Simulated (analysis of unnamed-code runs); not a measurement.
# Gap states of V_P–V_S in a monolayer of ZnPS₃

A pair of a P vacancy and an S vacancy (V_P–V_S) in a single layer of ZnPS₃, cut from the C2/m crystal, in a cell of 40 atoms before the defect (PBE). Dots mark filled levels, one electron each.

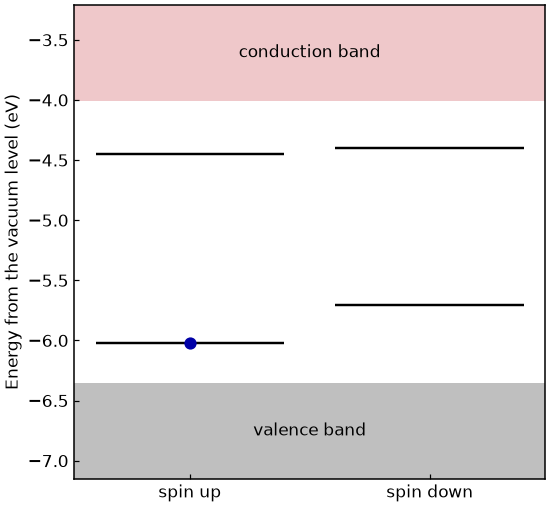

The host's gap runs from 6.35 to 4.01 eV below the vacuum, so it is 2.35 eV wide. PBE makes the gap too small as a rule. More than 0.15 eV from its edges the defect has one filled level, 0.33 eV (spin up) above the valence edge, and three empty ones, 0.64 eV (spin down), 1.90 eV (spin up) and 1.95 eV (spin down) above the valence edge. With a total moment of 1 μB the two spins have different levels. Only a total moment of 1 μB was run, so a state with another moment may lie lower. The layer was cut from the bulk crystal; whether it can stand alone isn't tested. These are one-particle levels of the neutral defect at the zone centre; they show where charge could go, not at which Fermi level the charge changes.

Unless a measurement is named, the values are calculated.

Measured cost of this study's runs, whether or not they are used above (cutoff 420 eV), all on 4 threads of Arm Neoverse V1, shared host:

| run | level | formula | atoms | k-mesh | wall time |
| --- | --- | --- | --- | --- | --- |
| cell relaxation | PBE | ZnPS3 | 10 | 7×7×1 | 72 s |
| SCF | PBE | ZnPS3 | 40 | 1×1×1 | 9.1 s |
| relaxation of atoms | PBE | ZnPS3 | 40 | 1×1×1 | 34 s |
| SCF and bands | PBE | ZnPS3 | 10 | 2×2×1 | 27 s |
| relaxation of atoms | PBE, spin-polarised | Zn8P7S23 | 38 | 1×1×1 | 7.6 min |
| SCF and DOS | PBE, spin-polarised | Zn8P7S23 | 38 | 1×1×1 | 100 s |
